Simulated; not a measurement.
Single-point calculation of Hf₂₀PN₁₉O₈ (charge −1) (part 1 of 3)

- system: Hf₂₀PN₁₉O₈ (defect cell, 48 atoms in the cell, total charge −1)
- method: DFT PBE, scalar-relativistic, plane waves, PAW, spin-polarised

The structure derives from a Materials Project entry. Figures and captions count atoms from 1; the log counts them from 0 in places.

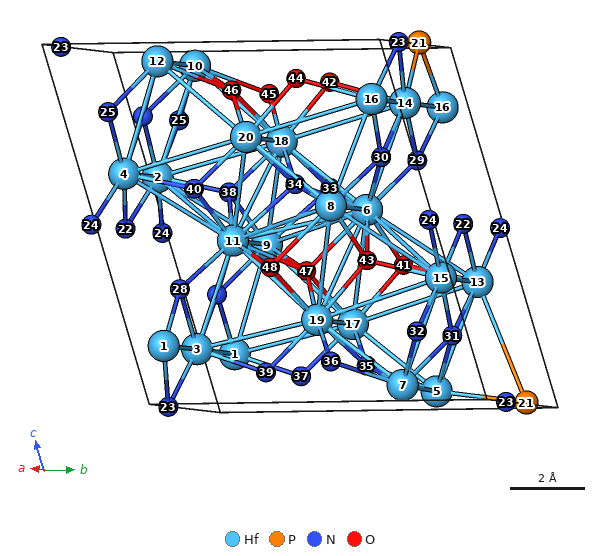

The structure (ball-and-stick view of the cell of the calculation, seen at an oblique angle; atoms are numbered from 1 in the order of the input). An atom can appear more than once, as a periodic image.

**The input**
```yaml
crystal:
  lattice:
    - [0.0, -6.138284, 0.0]
    - [2.680269, 1.534571, 8.822701]
    - [-10.359552, 0.0, 0.0]
  atoms:
    - { symbol: Hf, position: [0.0103279098, 0.0959810533, 0.1606173101], spin: 0.2 }
    - { symbol: Hf, position: [0.2704413134, 0.0769976585, 0.6470445432] }
    - { symbol: Hf, position: [0.5370339271, 0.0961027957, 0.1625031862], spin: 0.2 }
    - { symbol: Hf, position: [0.771230753, 0.082394829, 0.6445265098] }
    - { symbol: Hf, position: [0.173171503, 0.6916529795, 0.0456654142] }
    - { symbol: Hf, position: [0.424281231, 0.69680274, 0.544074258] }
    - { symbol: Hf, position: [0.6754346, 0.6985315778, 0.0517072697] }
    - { symbol: Hf, position: [0.9256329811, 0.6950749034, 0.5446308987] }
    - { symbol: Hf, position: [0.0787057629, 0.3009749922, 0.4608948076] }
    - { symbol: Hf, position: [0.3253276361, 0.2958850977, 0.9519450401] }
    - { symbol: Hf, position: [0.5745154151, 0.3044610786, 0.4603101963] }
    - { symbol: Hf, position: [0.8207583188, 0.2890240924, 0.9528765168] }
    - { symbol: Hf, position: [0.2307225472, 0.9199415804, 0.3451640762] }
    - { symbol: Hf, position: [0.4928294672, 0.9161978541, 0.8365371316], spin: 0.2 }
    - { symbol: Hf, position: [0.7301525726, 0.9167808636, 0.3461190045] }
    - { symbol: Hf, position: [0.9681084241, 0.9174569055, 0.8363405839], spin: 0.2 }
    - { symbol: Hf, position: [0.1240434077, 0.4937659534, 0.2365379814] }
    - { symbol: Hf, position: [0.3755541199, 0.4952697193, 0.7380602705] }
    - { symbol: Hf, position: [0.6239929498, 0.4935703564, 0.2367762586] }
    - { symbol: Hf, position: [0.8731508841, 0.4947971004, 0.7390755035] }
    - { symbol: P, position: [0.2407360642, 0.9603201131, 0.0094962291], spin: 0.2 }
    - { symbol: "N", position: [0.495810715, 0.9823931738, 0.4997760995] }
    - { symbol: "N", position: [0.7514927581, 1.0038529647, -0.0013029996] }
    - { symbol: "N", position: [0.9982586179, 0.9867885574, 0.4991555912] }
    - { symbol: "N", position: [0.0364735694, 0.1428420451, 0.8091548206] }
    - { symbol: "N", position: [0.5357962168, 0.1404067015, 0.8089371745] }
    - { symbol: "N", position: [0.2886969626, 0.1524643847, 0.3193309674] }
    - { symbol: "N", position: [0.7878053123, 0.1483841817, 0.3226155578] }
    - { symbol: "N", position: [0.2112257965, 0.8450717925, 0.6841202367] }
    - { symbol: "N", position: [0.7121795691, 0.8429587112, 0.6819703455] }
    - { symbol: "N", position: [0.4662571856, 0.8458894432, 0.1918687411] }
    - { symbol: "N", position: [0.9583513711, 0.844947417, 0.1922402754] }
    - { symbol: "N", position: [0.1382164377, 0.5499606812, 0.6130015827] }
    - { symbol: "N", position: [0.6386192591, 0.5512074218, 0.612532764] }
    - { symbol: "N", position: [0.388095843, 0.5514021866, 0.1141914539] }
    - { symbol: "N", position: [0.888582628, 0.5505664648, 0.1140917873] }
    - { symbol: "N", position: [0.0745005884, 0.2851298621, 0.0953362634] }
    - { symbol: "N", position: [0.3228162516, 0.2842486184, 0.6002015234] }
    - { symbol: "N", position: [0.5690661556, 0.2848953644, 0.0947818282] }
    - { symbol: "N", position: [0.8211230546, 0.2851478404, 0.5990657882] }
    - { symbol: O, position: [0.1763033172, 0.7054061637, 0.3960769892] }
    - { symbol: O, position: [0.4378025765, 0.7016075155, 0.8982126529] }
    - { symbol: O, position: [0.6777607551, 0.7042242702, 0.3976161407] }
    - { symbol: O, position: [0.9139799692, 0.7021326389, 0.8977108567] }
    - { symbol: O, position: [0.1122444416, 0.4472843601, 0.8771809034] }
    - { symbol: O, position: [0.6114508485, 0.4401738672, 0.8755176254] }
    - { symbol: O, position: [0.3626230115, 0.4521065971, 0.3791071278] }
    - { symbol: O, position: [0.8643241177, 0.449672729, 0.377272983] }
magnetization:
  spin_polarized: true
total_charge: -1
basis:
  ecutwfc: 420
  fft_grid_basis: typed
kpoints:
  mp_grid: { grid: [2, 2, 1] }
hamiltonian:
  xc: pbe
  pseudopotentials: { kind: paw }
scf:
  occupations: { method: gaussian, width: 0.05 }
output:
  forces: true
  stress: false
  eigenvalues: true
  bader: true
  write_density: true
  volumetric_format: npy
  populations: true
```

Launch command:
```bash
dft run input.yaml --threads 4 --pin off --max-ram 10240MiB --backend cpu --events-out ev --progress --plain --runs-dir out
```

**Log**
```
Engine: dft, aarch64-unknown-linux-gnu
Pseudopotentials: kind: paw
Pseudopotential: Hf, paw, valence charge 26, recommended cutoff 420 eV (normal), Hf.paw
Pseudopotential: P, paw, valence charge 5, recommended cutoff 420 eV (normal), P.paw
Pseudopotential: N, paw, valence charge 5, recommended cutoff 420 eV (normal), N.paw
Pseudopotential: O, paw, valence charge 6, recommended cutoff 420 eV (normal), O.paw
Functional definition: PBE
  parameter kappa = 0.804
  parameter beta = 0.06672455060314922
  exchange = pbe_x(kappa = kappa, mu = beta*pi^2/3)
  correlation = pbe_c(beta = beta)
Crystal: 48 atoms, lattice volume = 561.034 Å³
Basis set: ecut = 420 eV, 10957 PW (Γ), exchange–correlation on 90×128×144 points (8 copies of the dense FFT grid, shifted against one another)
Bands: 402, of which v1, the nominal top of the filled ones, is band 335 counted from 1 (334 counted from 0)
Symmetry: 1 space group operations
Space group: P1 (ITA 1), of the structure as read, at distance tolerance 8.2e-5 Å
Magnetic group: BNS 1.1 (UNI 1), of the structure as read, at distance tolerance 8.2e-5 Å
k-points: 4
Non-local potential: Hf, projectors of the file, l = 0: 3, l = 1: 2, l = 2: 2, l = 3: 3
Non-local potential: P, projectors of the file, l = 0: 2, l = 1: 2, l = 2: 2
Non-local potential: N, projectors of the file, l = 0: 2, l = 1: 2, l = 2: 1
Non-local potential: O, projectors of the file, l = 0: 2, l = 1: 2, l = 2: 1
PAW form: soft (Blöchl's): semilocal exchange-correlation on the pseudo side does not see the compensation charge
PAW one-centre angular grid: Hf, 590 points (default); XC on 64 Gauss nodes
PAW one-centre angular grid: P, 110 points (default); XC on 64 Gauss nodes
PAW one-centre angular grid: N, 110 points (default); XC on 64 Gauss nodes
PAW one-centre angular grid: O, 110 points (default); XC on 64 Gauss nodes
Initial density: superposition of atomic densities (chi_scale 0.1, normalization cell, long waves kept (reshape's long-wave potential 0.95 eV rms))
Starting moments: Σ|m| = 1 μB on 5 of 48 sites
Initial wavefunctions: pseudopotential atomic-orbital guess
Functional: x = pbe(κ = 0.804, μ = 0.2195149727645171), c = pbe(β = 0.06672455060314922)
SCF iter   1: F=—  HF=-327105.334516 eV  |F-HF|=—  |Δ(HF+E_count)|=         —  Δρ=7.41e-2 (↑7.36e-2 ↓7.41e-2)  dr2=3.37e2  dr2_m=1.64e-2  M=0.303 μB ∫|m|=0.380 μB  β_m=0.30  ethr=3.10e-3  ⟨swp⟩=6.0  Hψ=10360  notcnv=0  defer=158
Mixer restart at iter 1: flushing history
preconditioner: auto → Kerker (q_TF=auto, 2.810 Å⁻¹)  [metal: Δε(μ)=0.022 eV  Ē_g=17.861 eV  σ=0.050 eV  W_gap=0.24  n_scr=222 (ndim 8)  ℏωp=39.3 eV  f_vac=0.000  D(μ)=22.48/eV (n_scr^D=180)]
spin=Collinear: Kerker preconditioning applied to the charge; magnetization (m = ρ↑ − ρ↓) channel mixes plain (no charge-response kernel on spin).
SCF iter   2: F=—  HF=-327086.345169 eV  |F-HF|=—  |Δ(HF+E_count)|=    1.90e1  Δρ=3.25e-2 (↑3.16e-2 ↓3.25e-2)  dr2=1.12e2  dr2_m=1.30e-2  M=0.022 μB ∫|m|=0.157 μB  β_m=0.39  ethr=3.10e-3  ⟨swp⟩=2.0  Hψ=5830  notcnv=0  defer=450
preconditioner: auto → Resta (q_TF=auto, 2.810 Å⁻¹)  ε∞=5.9  [insulator: Δε(μ)=0.121 eV  Ē_g=17.736 eV  σ=0.050 eV  W_gap=0.91  n_scr=222 (ndim 8)  ℏωp=39.3 eV  f_vac=0.000  D(μ)=2.30/eV (n_scr^D=6)  ε∞_Penn≈5.9]
spin=Collinear: Resta preconditioning applied to the charge; magnetization (m = ρ↑ − ρ↓) channel mixes plain (no charge-response kernel on spin).
SCF iter   3: F=—  HF=-327076.144550 eV  |F-HF|=—  |Δ(HF+E_count)|=    1.02e1  Δρ=1.77e-2 (↑1.73e-2 ↓1.77e-2)  dr2=3.21e1  dr2_m=2.54e-3  M=0.068 μB ∫|m|=0.111 μB  β_m=0.52  ethr=3.10e-3  ⟨swp⟩=2.6  Hψ=4147  notcnv=0  defer=472
SCF iter   4: F=—  HF=-327071.069433 eV  |F-HF|=—  |Δ(HF+E_count)|=    5.08e0  Δρ=7.76e-3 (↑7.76e-3 ↓7.74e-3)  dr2=2.54e0  dr2_m=7.41e-5  M=0.014 μB ∫|m|=0.035 μB  β_m=0.58  ethr=3.10e-3  ⟨swp⟩=3.0  Hψ=4032  notcnv=0  defer=470
SCF iter   5: F=—  HF=-327070.743797 eV  |F-HF|=—  |Δ(HF+E_count)|=   3.26e-1  Δρ=4.19e-3 (↑4.19e-3 ↓4.19e-3)  dr2=6.15e-1  dr2_m=2.92e-5  M=0.008 μB ∫|m|=0.017 μB  β_m=0.70  ethr=3.80e-4  ⟨swp⟩=2.8  Hψ=5310  notcnv=0  defer=470
SCF iter   6: F=—  HF=-327070.682857 eV  |F-HF|=—  |Δ(HF+E_count)|=   6.09e-2  Δρ=1.63e-3 (↑1.62e-3 ↓1.63e-3)  dr2=8.32e-2  dr2_m=3.55e-6  M=0.004 μB ∫|m|=0.007 μB  β_m=0.65  ethr=9.19e-5  ⟨swp⟩=2.0  Hψ=6054  notcnv=0  defer=478
SCF iter   7: F=—  HF=-327070.671644 eV  |F-HF|=—  |Δ(HF+E_count)|=   1.12e-2  Δρ=6.11e-4 (↑6.11e-4 ↓6.09e-4)  dr2=1.53e-2  dr2_m=1.30e-6  M=0.003 μB ∫|m|=0.005 μB  β_m=0.75  ethr=1.24e-5  ⟨swp⟩=2.0  Hψ=5794  notcnv=0  defer=478
SCF iter   8: F=—  HF=-327070.677785 eV  |F-HF|=—  |Δ(HF+E_count)|=   6.14e-3  Δρ=3.63e-4 (↑3.63e-4 ↓3.61e-4)  dr2=3.08e-3  dr2_m=3.04e-7  M=0.003 μB ∫|m|=0.004 μB  β_m=0.69  ethr=2.28e-6  ⟨swp⟩=2.0  Hψ=5882  notcnv=0  defer=478
SCF iter   9: F=—  HF=-327070.676937 eV  |F-HF|=—  |Δ(HF+E_count)|=   8.48e-4  Δρ=1.59e-4 (↑1.59e-4 ↓1.58e-4)  dr2=5.81e-4  dr2_m=5.13e-8  M=0.002 μB ∫|m|=0.003 μB  β_m=0.71  ethr=4.61e-7  ⟨swp⟩=2.0  Hψ=5894  notcnv=0  defer=478
SCF iter  10: F=—  HF=-327070.676973 eV  |F-HF|=—  |Δ(HF+E_count)|=   3.55e-5  Δρ=5.63e-5 (↑5.59e-5 ↓5.63e-5)  dr2=7.45e-5  dr2_m=9.90e-9  M=0.002 μB ∫|m|=0.003 μB  β_m=0.74  ethr=8.68e-8  ⟨swp⟩=2.0  Hψ=5886  notcnv=0  defer=478
SCF iter  11: F=—  HF=-327070.677040 eV  |F-HF|=—  |Δ(HF+E_count)|=   6.71e-5  Δρ=2.64e-5 (↑2.63e-5 ↓2.64e-5)  dr2=1.66e-5  dr2_m=5.93e-9  M=0.002 μB ∫|m|=0.002 μB  β_m=0.77  ethr=1.11e-8  ⟨swp⟩=2.0  Hψ=5782  notcnv=0  defer=478
SCF iter  12: F=—  HF=-327070.677046 eV  |F-HF|=—  |Δ(HF+E_count)|=   6.80e-6  Δρ=1.48e-5 (↑1.48e-5 ↓1.48e-5)  dr2=6.42e-6  dr2_m=3.29e-9  M=0.002 μB ∫|m|=0.002 μB  β_m=0.77  ethr=2.48e-9  ⟨swp⟩=2.0  Hψ=5886  notcnv=0  defer=478
SCF iter  13: F=—  HF=-327070.677048 eV  |F-HF|=—  |Δ(HF+E_count)|=   1.07e-6  Δρ=6.67e-6 (↑6.67e-6 ↓6.58e-6)  dr2=1.39e-6  dr2_m=2.07e-9  M=0.001 μB ∫|m|=0.002 μB  β_m=0.72  ethr=9.59e-10  ⟨swp⟩=2.0  Hψ=5814  notcnv=0  defer=478
SCF iter  14: F=—  HF=-327070.677048 eV  |F-HF|=—  |Δ(HF+E_count)|=   1.86e-9  Δρ=3.20e-6 (↑3.20e-6 ↓3.19e-6)  dr2=2.29e-7  dr2_m=1.63e-9  M=0.001 μB ∫|m|=0.002 μB  β_m=0.78  ethr=2.08e-10  ⟨swp⟩=2.0  Hψ=5242  notcnv=0  defer=478
SCF iter  15: F=—  HF=-327070.677048 eV  |F-HF|=—  |Δ(HF+E_count)|=   8.33e-8  Δρ=1.65e-6 (↑1.62e-6 ↓1.65e-6)  dr2=6.22e-8  dr2_m=1.17e-9  M=0.001 μB ∫|m|=0.001 μB  β_m=0.74  ethr=3.43e-11  ⟨swp⟩=2.0  Hψ=5894  notcnv=0  defer=478
SCF iter  16: F=—  HF=-327070.677048 eV  |F-HF|=—  |Δ(HF+E_count)|=   7.28e-9  Δρ=6.50e-7 (↑6.50e-7 ↓6.45e-7)  dr2=1.12e-8  dr2_m=8.42e-10  M=0.001 μB ∫|m|=0.001 μB  β_m=0.87  ethr=9.30e-12  ⟨swp⟩=9.8  Hψ=16728  notcnv=0
SCF iter  17: F=-327070.677048 eV  HF=-327070.677048 eV  |F-HF|=8.15e-10  |Δ(HF+E_count)|=   5.53e-9  Δρ=4.78e-7 (↑4.78e-7 ↓4.56e-7)  dr2=2.25e-9  dr2_m=5.89e-10  M=0.001 μB ∫|m|=0.001 μB  ethr=1.68e-12  ⟨swp⟩=3.8  Hψ=7160  notcnv=0
SCF 1 converged in 17 iterations: F = -327070.677048 eV  dr2 = 2.25e-9
  greatest PAW one-centre occupation: 0.999 electrons in one spin orbital (limit 2), on the Hf atom at site 12 (counted from 0), in its partial waves of l = 0
```

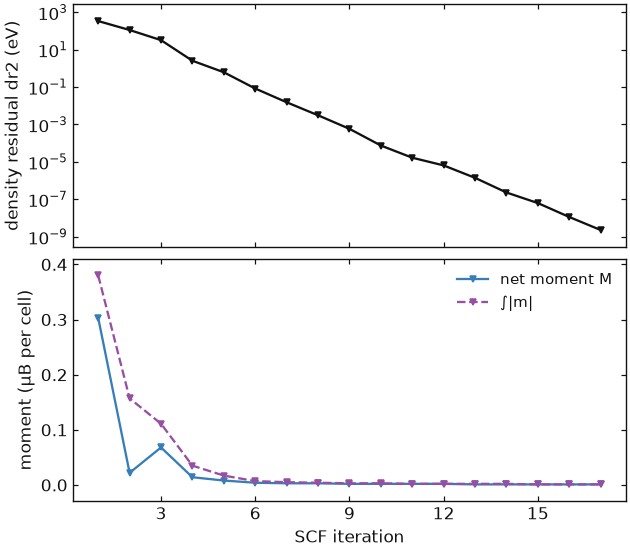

Convergence of the self-consistent field: density residual dr2 and magnetic moment against the SCF iteration. The residual falls at every step. The net moment goes from 0.3 to 0.0 μB per cell, and ∫|m| falls to zero.

```
WARN: the starting moments were not kept: the SCF closed with an absolute magnetisation of 9.2e-4 μB, where they sum to 1 μB in size (5 sites). That is at most 0.1 of that sum. Measured as dr2_m measures the in/out step, that magnetisation stands 1.7e-8 eV from none, at or under the dr2_threshold of 1.0e-7 eV: it is no larger than a step whose dr2_m would equal this threshold. The system may hold no moment; this SCF shows only that its start led to no more than that. To try another start: raise the starting moments (crystal.atoms[].spin, magnetization.per_species, magnetization.initial_magnetization, or on a non-collinear deck that types none of these the spinor_matrix: blocks that start its atoms; where the total moment is fixed, keep their sum and leave initial_magnetization as it is; typed ones take the place of any that the run laid by itself, positive ones on a crystal's lanthanoids without a Hubbard term where scf.initial_density.shell_occupations: [] is typed) or, if the notice of its spin-set hold's release reads "site moments contracting" or "site moments show no strong build", lengthen the hold (scf.mixing.spin_hold: { on: { confirm: 4 } }). Each may lead to a state that holds a moment. A second SCF, from the converged charge density, with the starting moments and any scf.initial_density.shell_occupations laid on it anew, would have followed, and was not run: the deck does not ask for one (magnetization.retry_lost_moments is false, the default). To let it run, set magnetization.retry_lost_moments: true and run the deck again, where that key's refused combinations let it; where memory then withholds it, that run's warning says so.
SCF converged after 17 iterations
Magnetization: 0.0008 μB (334.5004 up, 334.4996 down)
Absolute magnetization: 0.0009 μB (∫|ρ↑−ρ↓|, with the PAW one-centre terms)
Spin contamination: 0.0000 ħ² per cell (⟨S²⟩ above its minimum at these occupations)
Per-site moments (μB) at R_I (Å): [(1.678597940876525e-5, 0.8449439108915374), (7.5904210659706894e-6, 0.8678843276571837), (3.220615077009618e-8, 0.8495231854181033), (7.346839790877264e-6, 0.848278076897161), (2.6976957060311766e-5, 0.9235347152931521), (6.942826905886401e-6, 0.8992753433049105), (-9.035980534299845e-7, 0.8939946906578689), (1.6173111518510534e-5, 0.8999006610595608), (4.059514731903151e-5, 0.8807356026756029), (1.1458609336168893e-5, 0.8824221021853825), (-3.765309019072875e-7, 0.8831852786156007), (2.005500367265113e-5, 0.8810970378148966), (1.0594448322466745e-5, 0.8935759379925207), (4.034668540948581e-6, 0.8769444570383547), (1.1565317079622478e-6, 0.8894286081408517), (5.87121858204189e-6, 0.876259368527803), (3.317322890128463e-5, 0.8458791127630099), (8.414763460753526e-6, 0.8464016116050016), (-1.6035339772615092e-6, 0.8474879036226459), (1.6628411569019134e-5, 0.8464561593394059), (1.4189385837419189e-6, 0.9682507070225879), (-8.521651378438635e-7, 0.8896356007224621), (2.094030632304396e-6, 0.903543913101965), (-1.227356405002587e-6, 0.8891044825928512), (4.385801797729974e-7, 0.8984650266008147), (-2.3494903613664593e-6, 0.8948461787276651), (-1.2674246123936438e-6, 0.9225780979083265), (-7.635598581501327e-7, 0.8892896522866955), (1.5797947737175545e-6, 0.9122901902737209), (1.7396873058510642e-6, 0.876259368527803), (2.0818759304712377e-7, 0.8901674236020501), (3.138744699912475e-6, 0.8894286081408517), (-2.834406871698023e-6, 0.8930003933866186), (6.150869315095625e-6, 0.8928182820680854), (2.7611856005315053e-6, 0.8874672232980518), (-2.2493259468997435e-7, 0.8864555451656313), (-3.351621474274554e-6, 0.8449439108915374), (-9.559026616174668e-8, 0.8464016116050016), (2.8902970436477304e-6, 0.8474879036226459), (-4.3973036294858666e-7, 0.8464561593394059), (-1.8926534535906872e-6, 0.8909336273862475), (1.1328479220893082e-6, 0.8790925366946292), (2.8931047108299866e-6, 0.8912072198853059), (-3.474030364114938e-7, 0.8783240678296677), (-1.3056002797400005e-6, 0.9202091104165041), (2.8177407077223557e-6, 0.9208730508348639), (2.3441587772271473e-6, 0.9218962517610084), (2.140206819992139e-6, 0.9192309788469744)]
Free energy (F): -327070.677048 eV
Harris-Foulkes:  -327070.677048 eV  (|F-HF|=8.15e-10)
Internal energy: -327070.664755 eV  (E = F + TS)
E sigma→0 (E₀):  -327070.670901 eV
Entropy (-TS):   -0.012292 eV (-0.256 meV/atom)
Fermi energy:    20.362284 eV
--- Per-component energies (eV) ---
  E_band       = 1981.762448
  E_kinetic    = 12475.793184
  E_local      = -106493.849860  (includes V_loc(G=0)·N_el)
  E_nonlocal   = -23575.863301
  E_hartree    = 49709.223872
  E_xc         = -7832.258792
  E_vxc        = -7641.371756  (∫ρ·V_xc dr)
  E_paw        = -142810.567451  (= ΣΔE_a)
  E_vpaw       = 27798.583685  (= ΣTr[D̂ρ^β])
  E_aug_tail   = 0.021450  (compensation charges beyond the density's cutoff)
  E_ewald      = -108543.163856
  E_smearing   = -0.012292  (= −TS)
  E_closure    = 0.000000  (closes the sum)
  E_deformation_potential = -27.291615  (in the stress; not in F)
  Σ components = -327070.677048   (vs F -327070.677048, Δ=0.00e0)
```

Time and hardware: the run behind this (48 atoms in its input) took 7 min (wall time) on 4 threads of Arm Neoverse N1, with a peak memory of 4.3 GiB. The host was shared, so the time is rough. The program was a development build.
